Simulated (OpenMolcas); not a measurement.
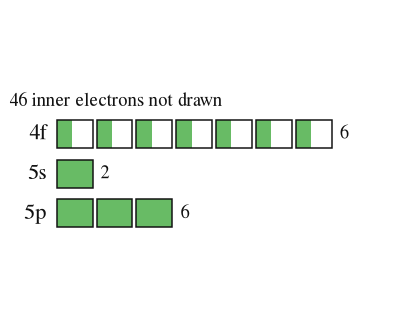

The outer shells of the leading configuration of the lowest level: a box for each of the 2l + 1 orbitals, shaded by the share of the shell that is filled, with the electron count at the right.

# Eu³⁺: multiconfigurational calculation (part 1 of 2)

- system: Eu³⁺, among 6 point charges of −1 e at 2.62 Å, octahedron (Oh), whose field is part of the energies.
- method: state-averaged CASSCF, active space 6 electrons in the shell 4f, basis ANO-RCC-VDZP, DKH2 scalar Hamiltonian, spin-orbit coupling by RASSI with atomic mean-field integrals (OpenMolcas)

**The input**
```
&GATEWAY
Coord
1

Eu 0.0 0.0 0.0
Basis=ANO-RCC-VDZP
Group=XYZ
NoMove
AngMom=0.0 0.0 0.0
AMFI
XField
3 Angstrom 0
2.620000 0.000000 0.000000 -1.000000
0.000000 2.620000 0.000000 -1.000000
0.000000 0.000000 2.620000 -1.000000
&SEWARD
&RASSCF
FileOrb=start.orb
Symmetry=1
Spin=7
nActEl=6 0 0
Inactive=15 12
Ras2=0 7
CIRoot=7 7 1
SDav=7
CIMx=300
Iter=120 100
PrWF=0.3
OrbListing=Nothing
MaxOrb=0
>>> COPY $Project.JobIph JOB001
&RASSCF
FileOrb=start.orb
Symmetry=1
Spin=5
nActEl=6 0 0
Inactive=15 12
Ras2=0 7
CIRoot=140 140 1
SDav=140
CIMx=300
Iter=120 100
PrWF=0.3
OrbListing=Nothing
MaxOrb=0
CIOnly
>>> COPY $Project.JobIph JOB002
&RASSCF
FileOrb=start.orb
Symmetry=1
Spin=3
nActEl=6 0 0
Inactive=15 12
Ras2=0 7
CIRoot=162 162 1
SDav=588
CIMx=300
Iter=120 100
PrWF=0.3
OrbListing=Nothing
MaxOrb=0
CIOnly
>>> COPY $Project.JobIph JOB003
&RASSI
NrOfJobIphs=3 7 77 3
1 2 3 4 5 6 7
1 2 3 4 5 6 7 8 9 10 11 12 13 14 15 16 17 18 19 20 21 22 23 24 25 26 27
28 29 30 31 32 33 34 35 36 37 38 39 40 41 42 43 44 45 46 47 48 49 50 51
52 53 54 55 56 57 58 59 60 61 62 63 64 65 66 67 68 69 70 71 72 73 74 75
76 77
1 2 3
IphNames
JOB001
JOB002
JOB003
EJob
SpinOrbit
DIPRint=1.0
SOCoupling=1000.0
Subsets=2
Property=9
'ANGMOM' 1 'ANGMOM' 2 'ANGMOM' 3 'MLTPL  1' 1 'MLTPL  1' 2 'MLTPL  1' 3
'AMFI' 1 'AMFI' 2 'AMFI' 3
SOProperty=3
'ANGMOM' 1 'ANGMOM' 2 'ANGMOM' 3
```

The file start.orb holds starting orbitals from an earlier step. A driver script formed the levels outside the program, from RASSI's spin-orbit matrix and the active-space energies, averaged over the components of each term or state.

Launched with:
```bash
OMP_NUM_THREADS=1 MOLCAS_MEM=2252 MOLCAS_PROJECT=a pymolcas a.inp > a.log  # once for each step of the input, in one work folder
```

**Log (extracts)**
```
--- SEWARD ---
Basis set label: EU.ANO-RCC...7S6P4D2F1G.

      Electronic valence basis set:
      ------------------
      Associated Effective Charge  63.000000 au
      Associated Actual Charge     63.000000 au
      Nuclear Model: Point charge

      Shell  nPrim  nBasis  Cartesian Spherical Contaminant
         s      25       7        X
         p      22       6        X
         d      15       4                 X
         f      11       2                 X
         g       4       1                 X
                  Relativistic Douglas-Kroll-Hess integrals:
                    - DKH order of Hamiltonian: 2
                    - DKH order of Properties : 0
                  Atomic mean-field integrals
--- RASSCF ---
Wave function specifications:
      -----------------------------

      Number of closed shell electrons          54
      Number of electrons in active shells       6
      Max number of holes in RAS1 space          0
      Max nr of electrons in RAS3 space          0
      Number of inactive orbitals               27
      Number of active orbitals                  7
      Number of secondary orbitals              34
      Spin quantum number                      3.0
      State symmetry                             1
Orbital specifications:
      -----------------------

      Symmetry species                           1   2
                                                ag  au
      Frozen orbitals                            0   0
      Inactive orbitals                         15  12
      Active orbitals                            0   7
      RAS1 orbitals                              0   0
      RAS2 orbitals                              0   7
      RAS3 orbitals                              0   0
      Secondary orbitals                        21  13
      Deleted orbitals                           0   0
      Number of basis functions                 36  32
      Number of CSFs                             7
      Number of root(s) required                 7
      Iter CI   SX   CI       RASSCF       Energy    max ROT     max BLB   max BLB  Level Ln srch  Step   QN
          iter iter root      energy       change     param      element    value   shift minimum  type update
 Nr of preliminary CI iterations:   1
      Total energies have been shifted. Add               -10000.00 au
        1   1    7    0  -837.00278380    0.00E+00  -9.33E-02   10  23 2 -2.96E-01*  0.00   0.00    SX    NO
        2   1    8    0  -837.11029400   -1.08E-01* -7.46E-02   13  26 1 -1.49E-01*  0.21   0.00    SX    NO
        3   1    7    0  -837.13782814   -2.75E-02*  5.41E-02    9  25 2  1.06E-01*  0.00   0.00    SX    NO
        4   1    8    0  -837.14646487   -8.64E-03*  4.38E-02   10  23 2  7.95E-02*  0.14   0.00    SX    NO
        5   1    7    0  -837.15298542   -6.52E-03* -1.72E-02    9  25 2  6.28E-02*  0.00   0.57    LS   YES
        6   1    7    0  -837.16287954   -9.89E-03*  1.91E-03    9  25 2  7.06E-03*  0.03   1.10    QN   YES
        7   1    6    0  -837.16297049   -9.10E-05* -1.28E-03   16  22 2  4.88E-04*  0.04   0.97    QN   YES
        8   1    6    0  -837.16297069   -1.96E-07*  1.19E-03   16  22 2 -4.32E-04*  0.04   0.52    SX   YES
        9   1    5    0  -837.16297073   -3.44E-08*  5.90E-04   16  22 2  4.30E-04*  0.04   0.50    LS   YES
       10   1    5    0  -837.16297166   -9.31E-07* -5.53E-06    9  25 2 -3.49E-05   0.04   1.00    QN   YES
       11   1    3    0  -837.16297166   -8.80E-10  -4.27E-07   12  29 2  7.20E-07   0.04   1.00    QN   YES
      Convergence after 11 iterations
       12   1    3    0  -837.16297166    5.46E-12  -4.27E-07   12  29 2  1.69E-07   0.04   1.00    QN   YES
      Natural orbitals and occupation numbers for root  1
      sym 2:   1.000000   1.000000   1.000000   1.000000  -0.000000   1.000000   1.000000
      Natural orbitals and occupation numbers for root  2
      sym 2:   1.000000   1.000000   1.000000   0.000000   1.000000   1.000000   1.000000
      Natural orbitals and occupation numbers for root  3
      sym 2:  -0.000000   1.000000   1.000000   1.000000   1.000000   1.000000   1.000000
::    RASSCF root number  1 Total energy: -10837.16336239
::    RASSCF root number  2 Total energy: -10837.16336239
::    RASSCF root number  3 Total energy: -10837.16336239
::    RASSCF root number  4 Total energy: -10837.16280713
::    RASSCF root number  5 Total energy: -10837.16280713
::    RASSCF root number  6 Total energy: -10837.16280713
::    RASSCF root number  7 Total energy: -10837.16229306
--- RASSCF ---
Wave function specifications:
      -----------------------------

      Number of closed shell electrons          54
      Number of electrons in active shells       6
      Max number of holes in RAS1 space          0
      Max nr of electrons in RAS3 space          0
      Number of inactive orbitals               27
      Number of active orbitals                  7
      Number of secondary orbitals              34
      Spin quantum number                      2.0
      State symmetry                             1
Orbital specifications:
      -----------------------

      Symmetry species                           1   2
                                                ag  au
      Frozen orbitals                            0   0
      Inactive orbitals                         15  12
      Active orbitals                            0   7
      RAS1 orbitals                              0   0
      RAS2 orbitals                              0   7
      RAS3 orbitals                              0   0
      Secondary orbitals                        21  13
      Deleted orbitals                           0   0
      Number of basis functions                 36  32
      Number of CSFs                           140
      Number of root(s) required               140
      Iter CI   SX   CI       RASSCF       Energy    max ROT     max BLB   max BLB  Level Ln srch  Step   QN
          iter iter root      energy       change     param      element    value   shift minimum  type update
 Nr of preliminary CI iterations:   1
        1   1    0    0-10836.93964814    0.00E+00   0.00E+00   14  27 2 -1.74E-02*  0.00   0.00    SX    NO
      Natural orbitals and occupation numbers for root  1
      sym 2:   0.924831   0.904323   0.914146   0.821002   0.773908   0.776946   0.884843
      Natural orbitals and occupation numbers for root  2
      sym 2:   0.778589   0.884407   0.821000   0.932744   0.780428   0.930187   0.872645
      Natural orbitals and occupation numbers for root  3
      sym 2:   0.774567   0.899615   0.883904   0.775531   0.925577   0.918106   0.822701
::    RASSCF root number  1 Total energy: -10837.05242501
::    RASSCF root number  2 Total energy: -10837.05242501
::    RASSCF root number  3 Total energy: -10837.05242501
::    RASSCF root number  4 Total energy: -10837.05227253
::    RASSCF root number  5 Total energy: -10837.05227253
::    RASSCF root number  6 Total energy: -10837.03688634
::    RASSCF root number  7 Total energy: -10837.03688634
::    RASSCF root number  8 Total energy: -10837.03688634
::    RASSCF root number  9 Total energy: -10837.03683360
::    RASSCF root number 10 Total energy: -10837.03683360
::    RASSCF root number 11 Total energy: -10837.03667779
::    RASSCF root number 12 Total energy: -10837.03667779
::    RASSCF root number 13 Total energy: -10837.03667779
::    RASSCF root number 14 Total energy: -10837.03645193
::    RASSCF root number 15 Total energy: -10837.03645193
::    RASSCF root number 16 Total energy: -10837.03645193
::    RASSCF root number 17 Total energy: -10837.03598295
::    RASSCF root number 18 Total energy: -10837.03598295
::    RASSCF root number 19 Total energy: -10837.03595829
::    RASSCF root number 20 Total energy: -10837.03595829
::    RASSCF root number 21 Total energy: -10837.03595829
::    RASSCF root number 22 Total energy: -10837.03591771
::    RASSCF root number 23 Total energy: -10837.03086323
::    RASSCF root number 24 Total energy: -10837.03076390
::    RASSCF root number 25 Total energy: -10837.03076390
::    RASSCF root number 26 Total energy: -10837.03076390
::    RASSCF root number 27 Total energy: -10837.03069074
::    RASSCF root number 28 Total energy: -10837.03069074
::    RASSCF root number 29 Total energy: -10837.03040213
::    RASSCF root number 30 Total energy: -10837.03040213
--- RASSCF ---
Wave function specifications:
      -----------------------------

      Number of closed shell electrons          54
      Number of electrons in active shells       6
      Max number of holes in RAS1 space          0
      Max nr of electrons in RAS3 space          0
      Number of inactive orbitals               27
      Number of active orbitals                  7
      Number of secondary orbitals              34
      Spin quantum number                      1.0
      State symmetry                             1
Orbital specifications:
      -----------------------

      Symmetry species                           1   2
                                                ag  au
      Frozen orbitals                            0   0
      Inactive orbitals                         15  12
      Active orbitals                            0   7
      RAS1 orbitals                              0   0
      RAS2 orbitals                              0   7
      RAS3 orbitals                              0   0
      Secondary orbitals                        21  13
      Deleted orbitals                           0   0
      Number of basis functions                 36  32
      Number of CSFs                           588
      Number of root(s) required               162
      Iter CI   SX   CI       RASSCF       Energy    max ROT     max BLB   max BLB  Level Ln srch  Step   QN
          iter iter root      energy       change     param      element    value   shift minimum  type update
 Nr of preliminary CI iterations:   1
        1   1    0    0-10836.93208420    0.00E+00   0.00E+00   14  27 2 -1.88E-02*  0.00   0.00    SX    NO
      Natural orbitals and occupation numbers for root  1
      sym 2:   0.849218   0.861727   0.858728   0.848728   0.851130   0.868057   0.862410
      Natural orbitals and occupation numbers for root  2
      sym 2:   0.851443   0.858995   0.864262   0.850582   0.847594   0.865921   0.861204
      Natural orbitals and occupation numbers for root  3
      sym 2:   0.850617   0.861663   0.867670   0.848902   0.849512   0.858618   0.863018
::    RASSCF root number  1 Total energy: -10836.95894382
::    RASSCF root number  2 Total energy: -10836.95894382
::    RASSCF root number  3 Total energy: -10836.95894382
::    RASSCF root number  4 Total energy: -10836.95358421
::    RASSCF root number  5 Total energy: -10836.95358421
::    RASSCF root number  6 Total energy: -10836.95358421
::    RASSCF root number  7 Total energy: -10836.95357617
::    RASSCF root number  8 Total energy: -10836.95357617
::    RASSCF root number  9 Total energy: -10836.95357617
::    RASSCF root number 10 Total energy: -10836.95354474
::    RASSCF root number 11 Total energy: -10836.95351909
::    RASSCF root number 12 Total energy: -10836.95351909
::    RASSCF root number 13 Total energy: -10836.95351909
::    RASSCF root number 14 Total energy: -10836.95350889
::    RASSCF root number 15 Total energy: -10836.95350889
::    RASSCF root number 16 Total energy: -10836.95349726
::    RASSCF root number 17 Total energy: -10836.95349726
::    RASSCF root number 18 Total energy: -10836.95349726
::    RASSCF root number 19 Total energy: -10836.95337639
::    RASSCF root number 20 Total energy: -10836.95337639
::    RASSCF root number 21 Total energy: -10836.95337639
::    RASSCF root number 22 Total energy: -10836.95337562
::    RASSCF root number 23 Total energy: -10836.95337562
::    RASSCF root number 24 Total energy: -10836.95337482
::    RASSCF root number 25 Total energy: -10836.95337482
::    RASSCF root number 26 Total energy: -10836.95337482
::    RASSCF root number 27 Total energy: -10836.94933611
::    RASSCF root number 28 Total energy: -10836.94931060
::    RASSCF root number 29 Total energy: -10836.94931060
::    RASSCF root number 30 Total energy: -10836.94931060
--- RASSI ---
SPIN-FREE ENERGIES:
  (Shifted by EMIN (a.u.) =     -10837.1633623876)

 SF State       Relative EMIN(au)   Rel lowest level(eV)    D:o, cm**(-1)      L_eff

     1             0.0000000000        0.0000000000              0.0000         3.0
     2             0.0000000000        0.0000000000              0.0000         3.0
     3             0.0000000000        0.0000000000              0.0000         3.0
     4             0.0005552613        0.0151094287            121.8658         3.0
     5             0.0005552613        0.0151094287            121.8658         3.0
     6             0.0005552613        0.0151094287            121.8658         3.0
     7             0.0010693263        0.0290978506            234.6900         3.0
     8             0.1109373817        3.0187599428          24347.9410         2.0
     9             0.1109373817        3.0187599428          24347.9410         2.0
    10             0.1109373817        3.0187599428          24347.9410         2.0
    11             0.1110898566        3.0229089951          24381.4053         2.0
    12             0.1110898566        3.0229089951          24381.4053         2.0
    13             0.1264760445        3.4415884971          27758.2832         8.0
    14             0.1264760445        3.4415884971          27758.2832         8.0
    15             0.1264760445        3.4415884971          27758.2832         8.0
    16             0.1265287862        3.4430236712          27769.8587         8.0
    17             0.1265287862        3.4430236712          27769.8587         8.0
    18             0.1266845961        3.4472634763          27804.0550         8.0
    19             0.1266845961        3.4472634763          27804.0550         8.0
    20             0.1266845961        3.4472634763          27804.0550         8.0
    21             0.1269104570        3.4534094636          27853.6258         8.0
    22             0.1269104570        3.4534094636          27853.6258         8.0
    23             0.1269104570        3.4534094636          27853.6258         8.0
    24             0.1273794330        3.4661709504          27956.5541         8.0
    25             0.1273794330        3.4661709504          27956.5541         8.0
    26             0.1274040967        3.4668420855          27961.9672         8.0
    27             0.1274040967        3.4668420855          27961.9672         8.0
    28             0.1274040967        3.4668420855          27961.9672         8.0
    29             0.1274446813        3.4679464491          27970.8745         8.0
    30             0.1324991601        3.6054858238          29080.2043         4.0
    31             0.1325984827        3.6081885272          29102.0031         4.0
    32             0.1325984827        3.6081885272          29102.0031         4.0
    33             0.1325984827        3.6081885272          29102.0031         4.0
    34             0.1326716515        3.6101795518          29118.0618         4.0
    35             0.1326716515        3.6101795518          29118.0618         4.0
    36             0.1329602558        3.6180328757          29181.4031         4.0
    37             0.1329602558        3.6180328757          29181.4031         4.0
    38             0.1329602558        3.6180328757          29181.4031         4.0
    39             0.1529180368        4.1611117621          33561.6297         5.0
    40             0.1529180368        4.1611117621          33561.6297         5.0
Eigenvalues of complex Hamiltonian:
   -----------------------------------
  (Shifted by EMIN (a.u.) =     -10837.1633623876)

 SO State       Relative EMIN(au)   Rel lowest level(eV)    D:o, cm**(-1)     J-value
```

(Continued in part 2.) Outcome of the run: converged.

Time and hardware: the OpenMolcas run behind this needed 54 s of wall time on one thread of Arm Neoverse V2. The host was shared with other jobs, which can slow a run.
